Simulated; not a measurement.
## Single-point calculation, with input and output: MgGeP2 (charge −0.5)

- system: MgGeP2 (I-42d, 8 atoms in the cell, total charge −0.5)
- method: DFT PBE, scalar-relativistic, plane waves, PAW, no spin polarisation

The structure derives from a Materials Project entry. Figures and captions count atoms from 1; the log counts them from 0 in places.

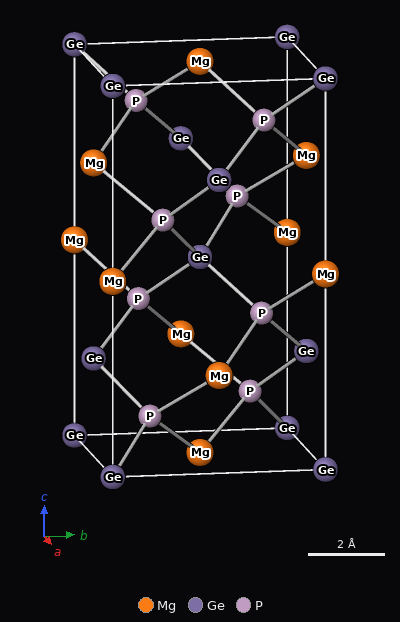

Fig. 1: The structure as given in the input (ball-and-stick view of the cell 2 times as large as that of the calculation, set on its symmetry axes, seen slightly off an axis). Near neighbours in the crystal (not all of them lie inside the picture): Mg has 4 P at 2.54 Å; Ge has 4 P at 2.33 Å; P has 2 Ge at 2.33 Å and 2 Mg at 2.54 Å.

The input
```yaml
crystal:
  lattice:
    - [5.7592835372, 0.0, 0.0]
    - [0.0, 5.7592835372, 0.0]
    - [-2.8796417686, -2.8796417686, 5.3120331278]
  atoms:
    - { symbol: Mg, position: [0.5, 0.5, 0.0] }
    - { symbol: Mg, position: [0.75, 0.25, 0.5] }
    - { symbol: Ge, position: [0.0, 0.0, 0.0] }
    - { symbol: Ge, position: [0.25, 0.75, 0.5] }
    - { symbol: P, position: [0.90543686, 0.875, 0.25] }
    - { symbol: P, position: [0.34456314, 0.375, 0.25] }
    - { symbol: P, position: [0.625, 0.09456314, 0.75] }
    - { symbol: P, position: [0.125, 0.65543686, 0.75] }
total_charge: -0.5
basis:
  ecutwfc: 500
  fft_grid_basis: typed
kpoints:
  mp_grid: { grid: [8, 8, 8] }
hamiltonian:
  xc: pbe
  pseudopotentials: { kind: paw }
scf:
  occupations: { method: gaussian, width: 0.05 }
output:
  forces: true
  stress: true
  eigenvalues: true
  bader: true
  write_density: true
  volumetric_format: npy
```

Launch command:
```bash
dft run input.yaml --threads 2 --pin off --max-ram 4096MiB --backend cpu --events-out ev --progress --plain --runs-dir out
```

Log
```
Engine: dft, aarch64-unknown-linux-gnu
Pseudopotentials: kind: paw
Pseudopotential: Mg, paw, valence charge 10, recommended cutoff 420 eV (normal), Mg.paw
Pseudopotential: Ge, paw, valence charge 14, recommended cutoff 420 eV (normal), Ge.paw
Pseudopotential: P, paw, valence charge 5, recommended cutoff 420 eV (normal), P.paw
Functional definition: PBE
  parameter kappa = 0.804
  parameter beta = 0.06672455060314922
  exchange = pbe_x(kappa = kappa, mu = beta*pi^2/3)
  correlation = pbe_c(beta = beta)
Crystal: 8 atoms, lattice volume = 176.197 Å³
Basis set: ecut = 500 eV, 4475 PW (Γ), exchange–correlation on 90×90×100 points (8 copies of the dense FFT grid, shifted against one another)
Bands: 43, of which v1, the nominal top of the filled ones, is band 34 counted from 1 (33 counted from 0)
Symmetry: 8 space group operations
Space group: I-42d (ITA 122), of the structure as read, at distance tolerance 5.6e-5 Å
k-points: 59 of 512 (time reversal used)
Non-local potential: Mg, projectors of the file, l = 0: 3, l = 1: 2, l = 2: 1
Non-local potential: Ge, projectors of the file, l = 0: 2, l = 1: 2, l = 2: 3, l = 3: 1
Non-local potential: P, projectors of the file, l = 0: 2, l = 1: 2, l = 2: 2
PAW form: soft (Blöchl's): semilocal exchange-correlation on the pseudo side does not see the compensation charge
PAW one-centre angular grid: Mg, 110 points (default); XC on 64 Gauss nodes
PAW one-centre angular grid: Ge, 590 points (default); XC on 64 Gauss nodes
PAW one-centre angular grid: P, 110 points (default); XC on 64 Gauss nodes
Initial density: superposition of atomic densities (neutral atoms scaled as one to the charged cell's electrons: chi_scale 0, normalization atom), corrected by the library's trained network
Initial wavefunctions: pseudopotential atomic-orbital guess
Functional: x = pbe(κ = 0.804, μ = 0.2195149727645171), c = pbe(β = 0.06672455060314922)
SCF iter   1: F=—  HF=-15459.433886 eV  |F-HF|=—  |Δ(HF+E_count)|=         —  Δρ=1.86e-2  dr2=5.39e-1  ethr=1.77e-3  ⟨swp⟩=9.4  Hψ=11955  notcnv=0  defer=5
preconditioner: auto → Kerker (q_TF=auto, 2.331 Å⁻¹)  [metal: Δε(μ)=0.010 eV  Ē_g=8.564 eV  σ=0.050 eV  W_gap=0.12  n_scr=34 (ndim 8)  ℏωp=15.9 eV  f_vac=0.003  D(μ)=3.08/eV (n_scr^D=14)]
SCF iter   2: F=—  HF=-15459.240933 eV  |F-HF|=—  |Δ(HF+E_count)|=   1.93e-1  Δρ=8.71e-3  dr2=1.50e-1  ethr=7.87e-4  ⟨swp⟩=2.1  Hψ=4942  notcnv=0  defer=137
SCF iter   3: F=—  HF=-15459.177697 eV  |F-HF|=—  |Δ(HF+E_count)|=   6.32e-2  Δρ=3.01e-3  dr2=2.41e-2  ethr=2.19e-4  ⟨swp⟩=2.6  Hψ=4623  notcnv=0  defer=137
SCF iter   4: F=—  HF=-15459.169440 eV  |F-HF|=—  |Δ(HF+E_count)|=   8.26e-3  Δρ=1.14e-3  dr2=3.31e-3  ethr=3.52e-5  ⟨swp⟩=2.0  Hψ=4333  notcnv=0  defer=137
SCF iter   5: F=—  HF=-15459.169865 eV  |F-HF|=—  |Δ(HF+E_count)|=   4.25e-4  Δρ=3.54e-4  dr2=3.86e-4  ethr=4.83e-6  ⟨swp⟩=2.9  Hψ=4147  notcnv=0  defer=137
SCF iter   6: F=—  HF=-15459.170096 eV  |F-HF|=—  |Δ(HF+E_count)|=   2.31e-4  Δρ=1.04e-4  dr2=2.35e-5  ethr=5.63e-7  ⟨swp⟩=2.0  Hψ=3966  notcnv=0  defer=137
SCF iter   7: F=—  HF=-15459.170087 eV  |F-HF|=—  |Δ(HF+E_count)|=   8.67e-6  Δρ=1.96e-5  dr2=6.55e-7  ethr=3.43e-8  ⟨swp⟩=2.2  Hψ=4050  notcnv=0  defer=137
SCF iter   8: F=-15459.170088 eV  HF=-15459.170088 eV  |F-HF|=7.67e-8  |Δ(HF+E_count)|=   1.29e-6  Δρ=5.27e-6  dr2=6.60e-8  ethr=1.46e-10  ⟨swp⟩=13.2  Hψ=12598  notcnv=0
SCF 1 converged in 8 iterations: F = -15459.170088 eV  dr2 = 6.60e-8
  greatest PAW one-centre occupation: 1.000 electrons in one spin orbital (limit 2), on the Mg atom at site 1 (counted from 0), in its partial waves of l = 0
SCF converged after 8 iterations
Free energy (F): -15459.170088 eV
Harris-Foulkes:  -15459.170088 eV  (|F-HF|=7.67e-8)
Internal energy: -15459.166262 eV  (E = F + TS)
E sigma→0 (E₀):  -15459.168175 eV
Entropy (-TS):   -0.003826 eV (-0.478 meV/atom)
Fermi energy:    7.548225 eV
--- Per-component energies (eV) ---
  E_band       = -1049.784175
  E_kinetic    = 660.921159
  E_local      = -9159.711449  (includes V_loc(G=0)·N_el)
  E_nonlocal   = 1167.628625
  E_hartree    = 3723.986004
  E_xc         = -459.609961
  E_vxc        = -452.891648  (∫ρ·V_xc dr)
  E_paw        = -6903.449826  (= ΣΔE_a)
  E_vpaw       = -713.697395  (= ΣTr[D̂ρ^β])
  E_aug_tail   = 0.000028  (compensation charges beyond the density's cutoff)
  E_ewald      = -4488.930842
  E_smearing   = -0.003826  (= −TS)
  E_closure    = 0.000000  (closes the sum)
  E_deformation_potential = -5.967613  (in the stress; not in F)
  Σ components = -15459.170088   (vs F -15459.170088, Δ=0.00e0)
--- Forces (eV/Å), atoms counted from 1 ---
  atom   1  Mg     0.00000000    -0.00000000     0.00000000
  atom   2  Mg    -0.00000000     0.00000000     0.00000000
  atom   3  Ge    -0.00000000     0.00000000     0.00000000
  atom   4  Ge     0.00000000    -0.00000000     0.00000000
  atom   5  P     -0.34619843     0.00000000     0.00000000
  atom   6  P      0.34619843     0.00000000    -0.00000000
  atom   7  P     -0.00000000     0.34619843    -0.00000000
  atom   8  P     -0.00000000    -0.34619843     0.00000000
  max |Σ_I F_I| component: 5.55e-17 eV/Å
--- Stress (GPa, compression-positive) ---
        1.435580       0.000000       0.000000
        0.000000       1.435580       0.000000
        0.000000       0.000000       1.382964
  P = ⅓ Tr σ = 1.4180 GPa (14.180 kbar)
--- Band table (eV; the first three rows and the last of 59) ---
  k-point 0: bands = ["-69.2031", "-69.2031", "-35.9815", "-35.9802", "-35.9451", "-35.9451", "-35.9444", "-35.9444", "-18.6738", "-18.6737", "-18.6737", "-18.6682", "-18.6645", "-18.6645", "-18.6410", "-18.6377", "-18.6375", "-18.6347", "-6.7302", "-3.7209", "-3.7209", "-3.6205", "-3.2263", "0.2117", "1.7901", "1.7901", "2.0847", "2.5603", "2.7946", "3.8729", "3.8729", "5.5083", "5.5083", "5.7215", "7.1242", "7.4975", "7.8426", "9.3736", "9.3736", "9.4963", "10.5635", "10.5635", "10.6531"]
  k-point 1: bands = ["-69.2031", "-69.2031", "-35.9815", "-35.9803", "-35.9451", "-35.9451", "-35.9444", "-35.9444", "-18.6739", "-18.6739", "-18.6735", "-18.6684", "-18.6643", "-18.6643", "-18.6410", "-18.6380", "-18.6373", "-18.6347", "-6.6717", "-4.1354", "-3.7313", "-3.7313", "-2.6982", "0.0832", "1.8716", "1.8716", "2.2682", "2.4281", "3.0051", "3.9157", "3.9157", "5.2645", "5.3730", "5.3730", "7.2996", "7.8359", "7.8603", "9.1558", "9.2332", "9.2332", "10.3800", "10.3800", "10.6600"]
  k-point 2: bands = ["-69.2031", "-69.2031", "-35.9813", "-35.9804", "-35.9451", "-35.9451", "-35.9443", "-35.9443", "-18.6744", "-18.6744", "-18.6729", "-18.6690", "-18.6638", "-18.6638", "-18.6410", "-18.6387", "-18.6367", "-18.6346", "-6.4973", "-4.7624", "-3.7559", "-3.7559", "-2.0419", "-0.2058", "2.0911", "2.0911", "2.3599", "2.6782", "3.3125", "3.9992", "3.9992", "4.4740", "5.0919", "5.0919", "7.7255", "7.7822", "7.8872", "8.5625", "8.5625", "9.3050", "9.8250", "10.6852", "10.6852"]
  k-point 58: bands = ["-69.2031", "-69.2031", "-35.9809", "-35.9809", "-35.9447", "-35.9447", "-35.9447", "-35.9447", "-18.6733", "-18.6733", "-18.6692", "-18.6692", "-18.6671", "-18.6671", "-18.6390", "-18.6390", "-18.6361", "-18.6361", "-5.6305", "-5.6305", "-4.0251", "-4.0251", "-1.0242", "-1.0242", "1.2762", "1.2762", "3.4140", "3.4140", "3.6527", "3.6527", "4.8695", "4.8695", "4.8945", "4.8945", "7.7405", "7.7405", "8.9378", "8.9378", "10.0861", "10.0861", "10.0873", "10.0873", "11.3112"]
--- Bader charges: 8 sites ---
  site symbol  charge [e]  shift [e]
     0     Mg      1.5495     0.0012
     1     Mg      1.5496     0.0012
     2     Ge      0.6749     0.0036
     3     Ge      0.6749     0.0036
     4      P     -1.2372     0.0012
     5      P     -1.2372     0.0012
     6      P     -1.2372     0.0012
     7      P     -1.2372     0.0012
  estimated error of the sums over rays = 5.7e-4 e
```

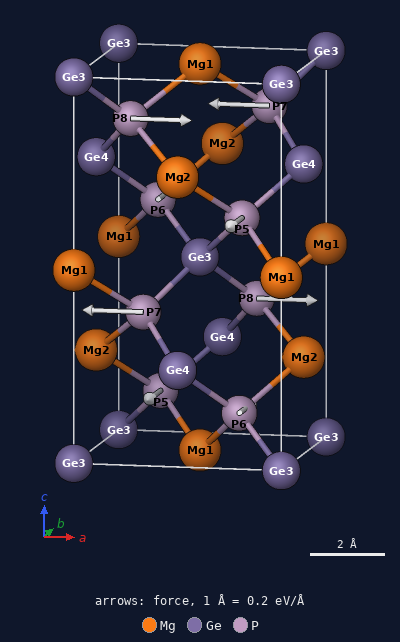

Fig. 2: Forces on the atoms as white arrows (ball-and-stick view of the cell 2 times as large as that of the calculation, set on its symmetry axes, seen slightly off an axis; atoms are numbered from 1 in the order of the input). The largest act on all 4 P atoms (0.35 eV/Å). The geometry is not a stationary point of this energy.

Key numbers

- outcome: converged
- space group (tolerance 0.01 Å): I-42d (122)
- electrons treated: 68.500
- free energy: −15459.1701 eV
- Fermi energy: 7.548 eV
- gap on the k-point mesh: none (metallic)
- pressure: 1.42 GPa
- largest force (length of the vector): 0.346 eV/Å
- hardware: 2 threads of Arm Neoverse N1, 98 GiB of memory available, shared host
- wall time: 2.2 min (CPU time 4.2 min)
- peak memory: 0.69 GiB
